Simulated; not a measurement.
# Angle-resolved view of monolayer PtTeSe, part 2 of 3

How far below the vacuum do the levels of monolayer PtTeSe lie, and where along the normal do they sit? Spin–orbit coupling is left out of the bands unless a step names it.

DFT, LDA, plane-wave PAW, default files, scalar-relativistic.

So far. Step 2 (The crystal that the slab is cut from): At this lattice the functional leaves a pressure of -4.6 GPa, which narrows the bands against the functional's own equilibrium. At the Fermi level the DOS is 0.85 states/eV a cell, and on the broadened curves Te 5p holds 37 % of the total there.

### 4. Layer-resolved bands, DOS and potential

The main run: bands along the zone's path, the projected DOS and the planar potential.

input.yaml reads:

```yaml
crystal:
  lattice:
    - [3.907667407, 3.0e-10, 0.0]
    - [-1.9538337037, 3.3841392439, 0.0]
    - [0.0, 0.0, 17.6590051653]
  atoms:
    - { symbol: Te, position: [0.0, 0.0, 0.5718820911] }
    - { symbol: Pt, position: [0.3333333333, 0.6666666667, 0.4967598216] }
    - { symbol: Se, position: [0.6666666667, 0.3333333333, 0.4279482463] }
kpoints:
  mp_grid: { grid: [12, 12, 1] }
scf:
  occupations: { method: fermi_dirac, width: 0.05 }
  n_extra_bands: 8
hamiltonian:
  xc: lda
  pseudopotentials: { kind: paw }
output:
  forces: true
  write_potential: true
  volumetric_format: []
  efg: { contact_densities: true }
  dos:
    projected: true
    de: 0.05
    e_range: [-30, 12]
    method: { smearing: { sigma: 0.15, scheme: gaussian } }
  eigenstates:
    kpoints:
      - [0.33333333, 0.33333333, 0.0]
      - [0.31666667, 0.31666667, 0.0]
      - [0.3, 0.3, 0.0]
      - [0.28333333, 0.28333333, 0.0]
      - [0.26666667, 0.26666667, 0.0]
      - [0.25, 0.25, 0.0]
      # [... 40 more points ...]
      - [0.36666667, 0.26666667, 0.0]
      - [0.35, 0.3, 0.0]
    e_range: [-8.0, 4.0]
    unfold:
      supercell_matrix: [[1, 0, 0], [0, 1, 0], [0, 0, 1]]
      layers:
        axis: 3
        edges: [0.198199, 0.442682, 0.460651, 0.539349, 0.557318, 0.801801]
efield:
  axis: 3
  dipole_correction: true
```

Launch:

```sh
$ dft run input.yaml --threads 2 --pin off --max-ram 4096MiB --backend cpu --events-out ev --progress --plain --runs-dir out
```

Numbers of over 12 decimals in the logs are rounded to 6 here.

Log:

```text
[...]
Crystal: 3 atoms, lattice volume = 233.524 Å³
Basis set: ecut = 420 eV, 4643 PW (Γ)
Bands: 33, of which v1, the nominal top of the filled ones, is band 25 counted from 1 (24 counted from 0)
Symmetry: 6 space group operations
[...]
k-points: 19 of 144 (time reversal used)
[...]
SCF iter   1: F=—  HF=-24456.238933 eV  |F-HF|=—  |Δ(HF+E_count)|=         —  Δρ=3.22e-3  dr2=2.44e-2  ethr=1.77e-3  p=0.055 e·Å  D=4.28e-2 V/Å  ΔV_dip=-0.76 eV  dr2_dipole=2.07e-3  V_vac-E_F(+/−)=4.67/5.43 eV  ⟨swp⟩=8.8  Hψ=3186  notcnv=0  defer=11
[...]
SCF iter   8: F=-24456.232557 eV  HF=-24456.232557 eV  |F-HF|=3.74e-9  |Δ(HF+E_count)|=   2.83e-7  Δρ=2.37e-6  dr2=1.48e-8  ethr=2.00e-10  p=0.055 e·Å  D=4.28e-2 V/Å  ΔV_dip=-0.76 eV  dr2_dipole=1.95e-11  V_vac-E_F(+/−)=4.58/5.34 eV  ⟨swp⟩=19.0  Hψ=4964  notcnv=0
SCF 1 converged in 8 iterations: F = -24456.232557 eV  dr2 = 1.48e-8
[...]
efield: sawtooth ramp at fractional position 0.9499 (kept from the solve that this one continues, or follows in the run), width 0.1000; the density the first Hamiltonian is built on has a dipole p = 0.055 e·Å; the dipole correction subtracts the counter field D = 4.28e-2 V/Å, which shifts the + side's vacuum level by -0.76 eV against the − side's; the planar-averaged density in the ramp window peaks in size at 3.0e-6 e/Å³
[...]
SCF converged after 8 iterations
Free energy (F): -24456.232557 eV
[...]
Internal energy: -24456.232545 eV  (E = F + TS)
E sigma→0 (E₀):  -24456.232551 eV
Entropy (-TS):   -0.000012 eV (-0.004 meV/atom)
Fermi energy:    0.206269 eV
Dipole field:    D = 0.042843 V/Å  (p = 0.055290 e·Å, saw-weighted, corrected)
Work function:   Φ+ = 4.5830 eV   Φ− = 5.3396 eV
[...]
--- Forces (eV/Å), atoms counted from 1 ---
  atom   1  Te    -0.00000000     0.00000000     0.08130349
  atom   2  Pt    -0.00000000     0.00000000    -0.02127904
  atom   3  Se    -0.00000000     0.00000000    -0.06002361
  max |Σ_I F_I| component: 8.35e-7 eV/Å
[...]
atom   1  Te V_zz =   -18.787187   η = 0.0000   by run symmetry: allowed
            electrostatic potential = -8637.305809 V   contact ρ = 1462967.621498 e/Å³
  atom   2  Pt V_zz =    +6.128929   η = 0.0000   by run symmetry: allowed
            electrostatic potential = -16100.972897 V   contact ρ = 12038625.937882 e/Å³
  atom   3  Se V_zz =   -10.662391   η = 0.0000   by run symmetry: allowed
            electrostatic potential = -4701.375066 V   contact ρ = 261636.646564 e/Å³
--- Band table (eV; the first three rows and the last of 19) ---
  k-point 0: bands = [... 21 lower, -1.8472, -0.8339, -0.4636, -0.4636, 2.4125, 2.4125, 3.5120, 4.5706, ... 4 higher]
  k-point 1: bands = [... 21 lower, -2.0392, -0.7754, -0.5479, -0.5025, 1.8763, 2.2901, 3.7916, 4.9010, ... 4 higher]
  k-point 2: bands = [... 21 lower, -2.4928, -0.9170, -0.6812, -0.3913, 0.9855, 2.0893, 4.3150, 4.8794, ... 4 higher]
  k-point 18: bands = [... 21 lower, -3.3285, -2.5117, -1.8085, -1.6368, 0.7898, 1.5072, 4.9249, 6.5806, ... 4 higher]
```

The job ended after 37 s (2 threads of AMD EPYC 7R43, shared host; peak memory 0.67 GiB; 71 s of CPU time).

This step gave:

- free energy: -24456.2326 eV
- share of occupied states in no projected shell: 0.0103 of the occupied states in the window
- DOS at the Fermi level: 2.00e-4 states/eV/cell

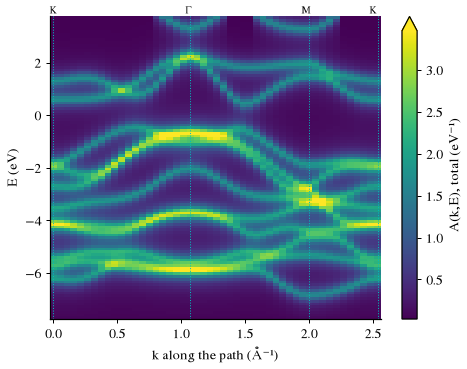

A(k,E), total over k along the path and E. Zero: Fermi level.

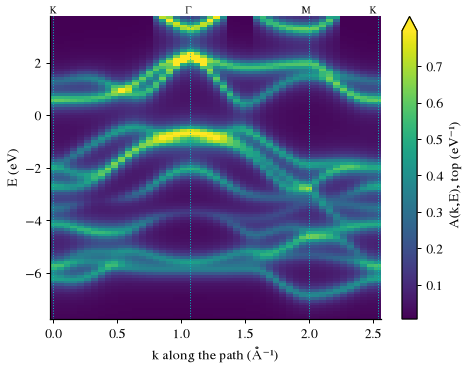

A(k,E), top over k along the path and E. Zero: Fermi level.

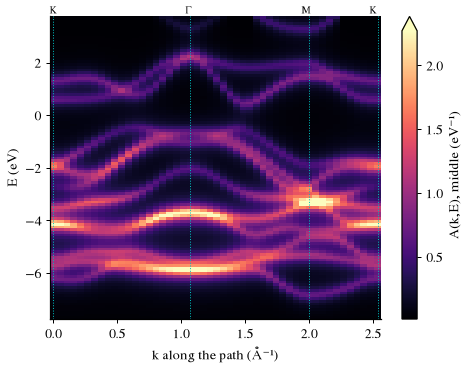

A(k,E), middle over k along the path and E. Zero: Fermi level.

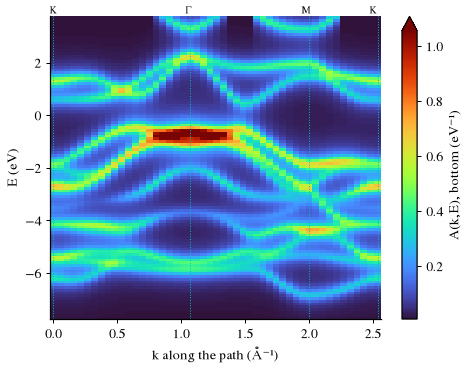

A(k,E), bottom over k along the path and E. Zero: Fermi level.

Peaks of A(k,E) at the labelled points: for each region the eleven nearest the zero at most, each over 6 % of that point's highest, and the highest may be left out; weight and spread sum the levels within three half widths or 0.3 eV, so near peaks share levels. Peaks of the spectral function, the first 40 of 95 rows:

```csv
point,weight on,E (eV),A (1/eV),weight near the peak,rms spread of levels (eV)
K,total,-6.2,1.989,2,0.237
K,total,-5.72,2.397,3,0.322
K,total,-5.46,2.314,2,0.154
K,total,-4.14,3.477,2,0.003
K,total,-3.54,2.09,2,0.303
K,total,-2.72,1.971,1,0
K,total,-1.94,2.864,2,0.086
K,total,0.58,1.745,1,0
K,total,1.3,1.734,1,0
K,top,-6.2,0.46,0.546,0.235
K,top,-5.74,0.577,0.569,0.251
K,top,-4.14,0.484,0.274,0.002
K,top,-3.54,0.31,0.168,0.217
K,top,-2.72,0.48,0.262,0
K,top,-2,0.502,0.312,0.068
K,top,0.58,0.616,0.372,0
K,top,1.3,0.29,0.153,0
K,middle,-6.18,0.773,0.837,0.235
K,middle,-5.72,1.108,1.287,0.311
K,middle,-5.46,1.064,0.923,0.154
K,middle,-4.14,2.342,1.376,0.003
K,middle,-3.54,1.263,1.319,0.302
K,middle,-2.7,0.481,0.159,0
K,middle,-1.92,1.659,1.191,0.086
K,middle,0.58,0.656,0.369,0
K,middle,1.3,0.716,0.414,0
K,bottom,-6.2,0.368,0.235,0.168
K,bottom,-5.44,0.582,0.368,0.09
K,bottom,-4.14,0.44,0.25,0.002
K,bottom,-3.54,0.18,0.275,0.241
K,bottom,-2.72,0.716,0.421,0
K,bottom,-1.86,0.485,0.304,0.072
K,bottom,0.6,0.294,0.155,0
K,bottom,1.3,0.564,0.34,0
Γ,total,-5.88,3.685,3,0.151
Γ,total,-3.72,3.276,2,0
Γ,total,-2.06,1.782,1,0
Γ,total,-0.68,3.623,3,0.175
Γ,total,2.2,3.262,2,0
Γ,total,3.3,1.712,1,0
```

The DOS has structure finer than the step of the table below, so its rows give means over 2 eV, whole bins alone (the curve runs from -16.2 to 6.12 eV). Peaks (eV: height): total -11.9: 5.56, -5.5: 5.63, -4.3: 5.66, 1.4: 4.15; Pt 5d -5.5: 3.25, -4.2: 3.26, -3.3: 3.48, -2.2: 1.30; Se 4p -4.3: 1.20, -1.7: 1.25, -0.7: 1.30, 1.4: 1.32; Te 5p -5.5: 1.04, -2.2: 1.18, 0.7: 1.06, 1.4: 1.51; Te 5s -11.9: 4.14.

* holds the states left over by the projection beside any projected weight of its own. The DOS by E, zero at the Fermi level; means over each step; 7 of 9 lines; values in states/eV/cell:

| E (eV) | total | Pt 5d | Se 4p | Te 5p | Te 5s | Pt 6s | Se 4s |
| --- | --- | --- | --- | --- | --- | --- | --- |
| -14 | 0.964 | 0.0395 | 0.0134 | 0.0204 | 0.0619 | 0.107 | 0.719 |
| -12 | 1.04 | 0.0913 | 0.0110 | 0.0105 | 0.749 | 0.0291 | 0.140 |
| -10 | 0 | 0 | 0 | 0 | 0 | 0 | 0 |
| -8 | 0.00284 | 6.3e-4 | 6.3e-4 | 9.2e-4 | 3.6e-5 | 5.6e-4 | 4.0e-5 |
| -6 | 2.73 | 1.27 | 0.565 | 0.625 | 0.0467 | 0.157 | 0.0379 |
| -4 | 3.15 | 2.12 | 0.448 | 0.390 | 0.0450 | 0.0810 | 0.0346 |
| -2 | 2.50 | 0.837 | 0.782 | 0.745 | 0.0297 | 0.0303 | 0.0185 |
| 0 | 1.31 | 0.240 | 0.534 | 0.462 | 0.0118 | 0.00217 | 0.0126 |
| 2 | 1.32 | 0.332 | 0.408 | 0.507 | 0.0186 | 0.00265 | 0.0102 |
| 4 | 1.40 | 0.0196 | 0.124 | 0.126 | 0.0169 | 0.328 | 0.0127 |

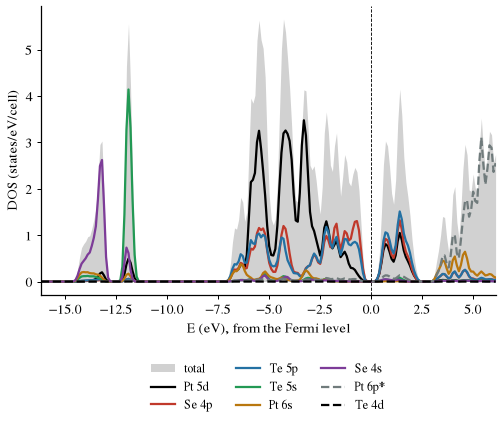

DOS, plotted against E.

Sums over each group's atoms; a table of it gives point samples, which can step over narrow peaks. Table of DOS of the group by E, zero at the Fermi level; values in states/eV:

```csv
E (eV),layer 2: Pt 5d,layer 3: Se 4p,layer 1: Te 5p,layer 1: Te 5s,layer 2: Pt 6s,layer 3: Se 4s,layer 1: Te 4d
-16,0,0,0,0,0,0,0
-14,0.0102,0.0154,0.0233,0.117,0.201,0.494,5.4e-5
-12,0.306,0.0375,0.0364,2.65,0.114,0.515,7.2e-5
-10,0,0,0,0,0,0,0
-8,0,0,0,0,0,0,0
-6,1.26,0.485,0.638,0.0400,0.131,0.0325,0.00100
-4,2.98,0.683,0.409,0.0513,0.0327,0.0629,0.00112
-2,0.942,0.846,0.906,0.0278,0.0156,0.0157,2.2e-4
0,3.9e-4,0.00141,0.00105,3.5e-5,4.9e-6,2.8e-5,2.3e-7
2,0.259,0.313,0.465,0.00127,1.6e-4,4.2e-4,2.1e-4
4,0.0220,0.150,0.155,0.0196,0.388,0.0153,2.6e-4
6,0.0133,0.0440,0.0397,0.00915,0.120,0.00629,5.8e-5
```

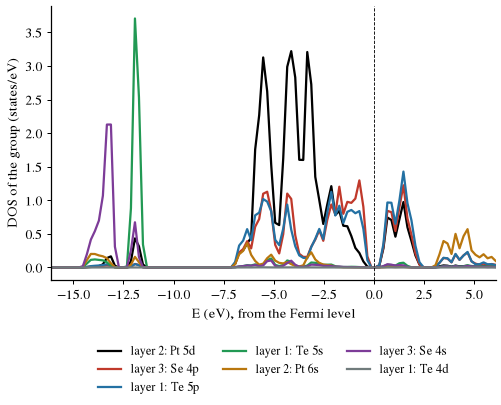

DOS of the group against E.

This run's widths, added to any smearing of the DOS itself: Gaussian 0.45 eV, Lorentzian 0.05 eV plus 0.08 an eV of depth. Intensity against binding energy, zero at the Fermi level; values in % of the maximum within 13 eV:

```csv
binding energy (eV),40.8 eV,1486.7 eV,9251.7 eV
-1,0.994,1.19,1.28
0,2.22,3.33,3.44
1,21.9,35.8,36.3
2,44.0,54.5,55.8
3,77.3,76.8,78.1
4,98.5,97.4,97.0
5,63.4,68.6,71.3
6,51.5,56.3,58.9
7,9.33,11.6,13.4
8,2.70,3.43,4.28
9,1.54,2.38,3.59
10,1.32,2.87,5.34
11,2.42,7.57,16.2
12,5.74,20.9,46.2
13,3.35,15.7,33.2
14,1.85,10.7,23.2
15,0.695,3.33,7.11
16,0.385,1.41,2.89
```

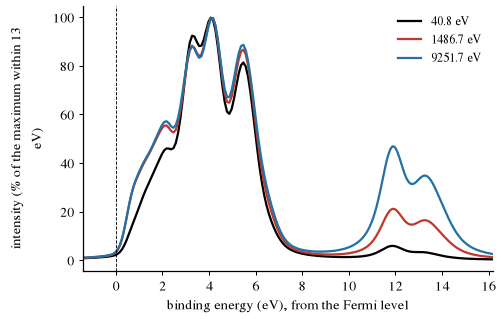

Intensity, plotted against binding energy.

Maxima picked by a test of local sharpness, so broad peaks and shoulders can be missing; peaks within 0.45 eV of a curve's cut are left out. Valence peaks, by row:

```csv
photon energy (eV),binding energy (eV),height (% of the maximum within 13 eV),main shell,its share (%)
40.8,11.85,5.91,Pt 5d,80.62
40.8,5.45,81.45,Pt 5d,95.81
40.8,4.1,100,Pt 5d,97.46
40.8,3.3,92.7,Pt 5d,98.48
40.8,2.2,46.09,Pt 5d,92.21
1487,13.25,16.5,Se 4s,67.44
1487,11.9,21.22,Te 5s,59.28
1487,5.45,86.85,Pt 5d,78.78
1487,4.15,100,Pt 5d,84.95
1487,3.3,88.26,Pt 5d,90.69
1487,2.15,55.59,Pt 5d,66.64
9252,13.25,34.89,Se 4s,70.76
9252,11.9,47.04,Te 5s,70.75
9252,5.45,88.87,Pt 5d,73.64
9252,4.15,100,Pt 5d,81.25
9252,3.25,88.26,Pt 5d,86.15
9252,2.15,57.29,Pt 5d,61.84
```

From the Fermi level. Table of planar mean, electrostatic potential by z:

```csv
z (Å),"planar mean, electrostatic potential (eV)"
0,4.96
1,5.34
2,5.34
3,5.34
4,5.34
5,5.32
6,4.92
7,-0.767
8,-6.33
9,-11.7
10,-0.362
11,-0.101
12,4.27
13,4.56
14,4.58
15,4.58
16,4.58
17,4.68
```

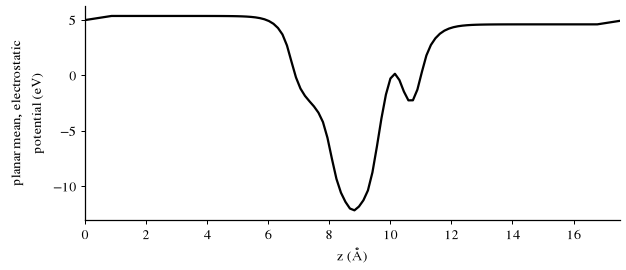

Planar mean, electrostatic potential against z.

The intensity has structure finer than the step of the table below, so its rows give means over 2 eV, whole bins alone (the curve runs from -16.2 to 1.43 eV). Peaks (eV: height): Pt L-beta5 -4.1: 100.0; Se K-beta valence -1.7: 100.0; Se K-beta valence, E along x -2.1: 92.2; Se K-beta valence, E along y -2.1: 92.2; Se K-beta valence, E along z -1.3: 122.

Shapes are the site's partial DOS without matrix elements, which overweights lines from ligand s bands. Intensity against emission energy less the core level's binding energy, zero at the Fermi level; means over each step; values in % of the unpolarised maximum:

| emission energy less the core level's binding energy (eV) | Pt L-beta5 | Se K-beta valence | Se K-beta valence, E along x | Se K-beta valence, E along y | Se K-beta valence, E along z | Se L3-N1 |
| --- | --- | --- | --- | --- | --- | --- |
| -14 | 11.7 | 4.34 | 4.01 | 4.01 | 5.00 | 77.3 |
| -12 | 17.2 | 6.36 | 6.26 | 6.26 | 6.56 | 58.8 |
| -10 | 26.3 | 10.2 | 10.7 | 10.7 | 9.02 | 14.9 |
| -8 | 46.2 | 24.6 | 27.1 | 27.1 | 19.6 | 6.42 |
| -6 | 79.3 | 63.7 | 69.4 | 69.4 | 52.5 | 8.50 |
| -4 | 98.0 | 83.4 | 85.6 | 85.6 | 79.0 | 9.14 |
| -2 | 78.5 | 95.5 | 89.2 | 89.2 | 108 | 5.14 |
| 0 | 45.6 | 59.6 | 49.4 | 49.4 | 80.0 | 1.73 |

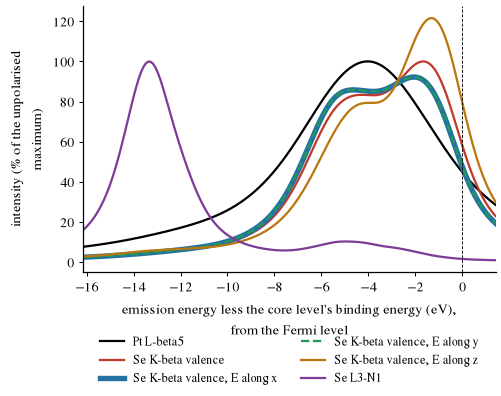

Intensity against emission energy less the core level's binding energy.

Shapes are the site's partial DOS without matrix elements, which overweights lines from ligand s bands. Emission peaks, by row:

```csv
line,energy (eV),height (%)
Pt L-beta5,-4.05,100
Se K-beta valence,-1.65,100
"Se K-beta valence, E along x",-2.05,92.23
"Se K-beta valence, E along y",-2.05,92.23
"Se K-beta valence, E along z",-1.3,121.6
Se L3-N1,-13.35,100
```

Recipe: projected DOS times atomic cross section and asymmetry factor (unpolarised light, 54.7° from the beam), occupied states only, Fermi edge at 300 K, a Lorentzian width of 0.05 eV growing by 0.08 eV per eV of binding energy, and a resolution of 0.45 eV. Each atom is damped by exp[−depth/(λ cos θ)], θ = 45° from the normal, λ from the universal curve. Curves are cut 10 eV under the photon energy, above any shell that the free atom's threshold puts out of reach, or at the lower edge of the window: 16.2 eV at 40.8 eV, 16.2 eV at 1486.7 eV and 16.2 eV at 9251.7 eV. A star in tables and legends marks shells that hold the states left over by the projection (1.0 % of the filled ones), a stand-in for orbitals that the files don't project on. Matrix elements of the solid and inelastic losses aren't modelled, nor non-dipole terms, which matter above 3 keV.

How the area divides among the shells (%):

```
shell  40.8 eV  1486.7 eV  9251.7 eV
Te 5s      0.5        5.9       13.3
Te 5p      3.2        9.6       11.4
Pt 6s      0.0        0.7        2.4
Pt 5d     94.4       67.6       54.9
Se 4s      0.3        6.5       12.2
Se 4p      1.5        9.5        5.6
```

Regions along c: top from 9.8 to 14.2 Å, middle from 8.1 to 9.5 Å, bottom from 3.5 to 7.8 Å. The top region's edge passes close to a layer, so the weights are only a guide.

States with weight above 0.08 nearest the zero at K of the zone, within the window kept, -6.8 to 4.0 eV (levels that the program groups as degenerate share a row):

```
E (eV)  weight, total  weight, top  weight, middle  weight, bottom
 -5.74           1.00         0.31            0.47            0.03
 -5.43           1.00         0.02            0.45            0.33
 -4.14           1.00         0.25            0.67            0.03
 -4.14           1.00         0.03            0.70            0.22
 -3.54           1.00         0.14            0.62            0.05
 -2.72           1.00         0.26            0.16            0.42
 -2.02           1.00         0.25            0.59            0.07
 -1.84           1.00         0.06            0.60            0.23
  0.58           1.00         0.37            0.37            0.15
  1.30           1.00         0.15            0.41            0.34
```

States with weight above 0.08 nearest the zero at Γ of the zone, within the window kept, -6.8 to 4.0 eV (levels that the program groups as degenerate share a row):

| E (eV) | weight, total | weight, top | weight, middle | weight, bottom |
| --- | --- | --- | --- | --- |
| -5.89 | 2.00 | 0.14 | 1.39 | 0.20 |
| -5.57 | 1.00 | 0.24 | 0.48 | 0.21 |
| -3.71 | 2.00 | 0.08 | 1.53 | 0.09 |
| -2.05 | 1.00 | 0.30 | 0.34 | 0.14 |
| -1.04 | 1.00 | 0.17 | 0.34 | 0.37 |
| -0.67 | 2.00 | 0.51 | 0.36 | 0.78 |
| 2.21 | 2.00 | 0.70 | 0.71 | 0.40 |
| 3.31 | 1.00 | 0.44 | 0.16 | 0.26 |

States with weight above 0.08 nearest the zero at M of the zone, within the window kept, -6.8 to 4.0 eV (levels that the program groups as degenerate share a row):

```
E (eV)  weight, total  weight, top  weight, middle  weight, bottom
 -4.63           1.00         0.35            0.47            0.05
 -4.38           1.00         0.10            0.33            0.44
 -3.38           1.00         0.04            0.87            0.01
 -3.27           1.00         0.04            0.77            0.05
 -2.82           1.00         0.20            0.57            0.09
 -2.75           1.00         0.21            0.31            0.29
 -1.89           1.00         0.27            0.26            0.39
  1.47           1.00         0.20            0.50            0.18
  1.96           1.00         0.33            0.30            0.26
  3.26           1.00         0.38            0.30            0.22
```

The largest force component on a free atom is 0.081 eV/Å. The relaxation held a dispersion term that this run leaves out, so the two needn't agree; the term doesn't enter the levels. At the Fermi level the DOS is 0.00 states/eV a cell, a small value.

(Continued in part 3 of 3.)

[Logs are printed without paths, hosts, clocks, repeated set-up lines and the standing remarks that a program may print on its own settings, such as how far it seeks lower states.]

[Hosts, paths, dates, database ids (printed as entryN), source tags and the programs' standing remarks are cut or masked in the printed files.]

[Maps of the electrostatic potential energy from the program leave out the sawtooth potential of an applied field or a dipole correction, so their vacuum need not be flat; work functions include it.]
